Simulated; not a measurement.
# Run report: C8H14F4O2S, single-point calculation

C8H14F4O2S, computed with RHF-MP2, frozen core/def2-SVP.

The geometry comes from this level: r2SCAN-D4/def2-SVP.

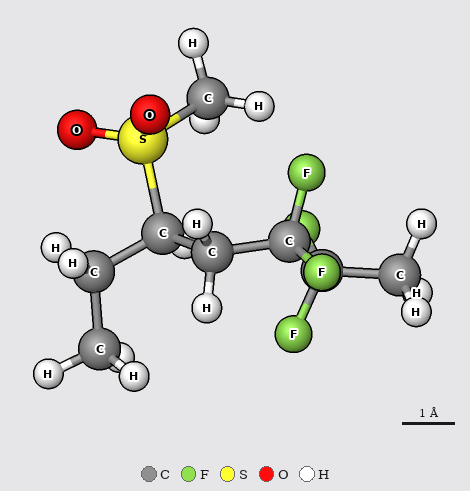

Figure 1. The structure as given in the input (ball-and-stick view, seen at a tilt). Bond lengths as drawn: C–C 1.50 to 1.54 Å, C–F 1.37 Å, C–H 1.09 to 1.10 Å, C–S 1.79 to 1.86 Å and O–S 1.47 Å.

Input file
```yaml
crystal:
  periodic: [false, false, false]
  atoms:
    - {symbol: C, position_ang: [-1.587924, -2.614201, -0.741122]}
    - {symbol: C, position_ang: [-2.101243, -1.342425, -0.074129]}
    - {symbol: C, position_ang: [-1.038517, -0.238240, 0.000118]}
    - {symbol: C, position_ang: [0.046015, -0.580457, 1.020256]}
    - {symbol: C, position_ang: [1.399891, 0.087547, 0.931877]}
    - {symbol: F, position_ang: [2.232852, -0.545002, 1.811233]}
    - {symbol: F, position_ang: [1.352340, 1.396684, 1.322644]}
    - {symbol: C, position_ang: [2.096121, 0.058607, -0.446124]}
    - {symbol: C, position_ang: [3.556901, 0.400468, -0.421184]}
    - {symbol: F, position_ang: [1.900634, -1.184238, -0.977349]}
    - {symbol: F, position_ang: [1.428861, 0.941105, -1.260307]}
    - {symbol: S, position_ang: [-1.916562, 1.333961, 0.457672]}
    - {symbol: C, position_ang: [-0.989834, 2.672093, -0.295772]}
    - {symbol: O, position_ang: [-1.839730, 1.477923, 1.920697]}
    - {symbol: O, position_ang: [-3.222693, 1.316697, -0.221814]}
    - {symbol: H, position_ang: [-1.228688, -2.409042, -1.762713]}
    - {symbol: H, position_ang: [-0.759566, -3.084087, -0.187192]}
    - {symbol: H, position_ang: [-2.394168, -3.359853, -0.812598]}
    - {symbol: H, position_ang: [-2.467132, -1.554628, 0.946529]}
    - {symbol: H, position_ang: [-2.961923, -0.948097, -0.634541]}
    - {symbol: H, position_ang: [-0.630802, -0.058907, -1.007983]}
    - {symbol: H, position_ang: [-0.335399, -0.379116, 2.035471]}
    - {symbol: H, position_ang: [0.257999, -1.657951, 0.949822]}
    - {symbol: H, position_ang: [3.925739, 0.423840, -1.455766]}
    - {symbol: H, position_ang: [4.107541, -0.353035, 0.154841]}
    - {symbol: H, position_ang: [3.695064, 1.386535, 0.042105]}
    - {symbol: H, position_ang: [0.027472, 2.704254, 0.106565]}
    - {symbol: H, position_ang: [-0.997866, 2.537414, -1.385189]}
    - {symbol: H, position_ang: [-1.555381, 3.572171, -0.016046]}
basis:
  gaussian: {orbitals: def2-SVP, initial_orbitals: start.molden}
correlation: {method: mp2}
scf: {omitted_lower_state_checks: [starts]}
output: {orbitals: {seedname: orbitals}}
```

Launch command:
```bash
dft run in.yaml --threads 4 --pin off --events-out ev --progress --plain --max-ram 6963MiB
```

The program's output
```
Functional definition: HF
  name "HF"
  cite "Fock, Z. Phys. 61, 126 (1930) doi:10.1007/BF01340294"
  parent pbe
  exchange = exact_x
  correlation = 0
these checks for a lower state are left out or cut short: starts
2819 factors; integrals over basis functions are off by at most 1.3e-3 eV
mean field evaluation 1: about -34154.2010 eV, gradient 3.4e1 eV
mean field evaluation 2: about -34156.3161 eV, gradient 2.0e0 eV
mean field evaluation 4: about -34156.7566 eV, gradient 9.1e-1 eV
mean field evaluation 8: about -34156.7583 eV, gradient 9.5e-5 eV
mean field -34156.75834301 eV, -1255.2377168232 hartree, gradient 2.9e-6 eV, S^2 0.000000; 0 other end points of the search recorded, 0 dependent functions left out
19 core orbitals not correlated: weight in the atoms' cores, before any rotation towards them, 1.000 or more for the frozen orbitals, at most 0.000 for the correlated occupied ones
reference -34156.75834301 eV, -1255.2377168232 hartree; 46, 46 occupied and 219, 219 virtual orbitals, 2819 factors
second order -64.70032353 eV of doubles, -0.00000000 eV of singles
Total energy: -34221.45866654 eV, -1257.6154098575 hartree
Checks for a lower state left out: starts
```

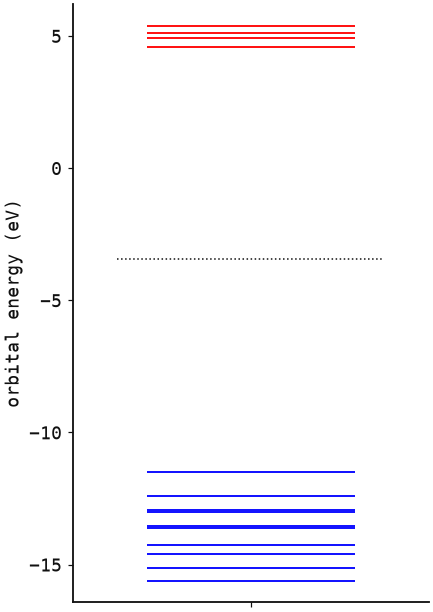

Figure 2. Orbital energies near the frontier; the dotted line parts filled from empty levels, and levels within 0.02 eV of each other stand side by side. Highest filled −11.50 eV, lowest empty 4.58 eV, 16.08 eV apart.

Key numbers

```csv
quantity,value
outcome,converged
total energy,−34221.4587 eV
mean-field energy,−34156.7583 eV
SCF solution under orbital rotations,stable
HOMO,−11.50 eV
LUMO,4.58 eV
hardware,"4 threads of Arm Neoverse V2, 23 GiB of memory available, shared host"
wall time,17 s (CPU time 65 s)
peak memory,1.2 GiB
```
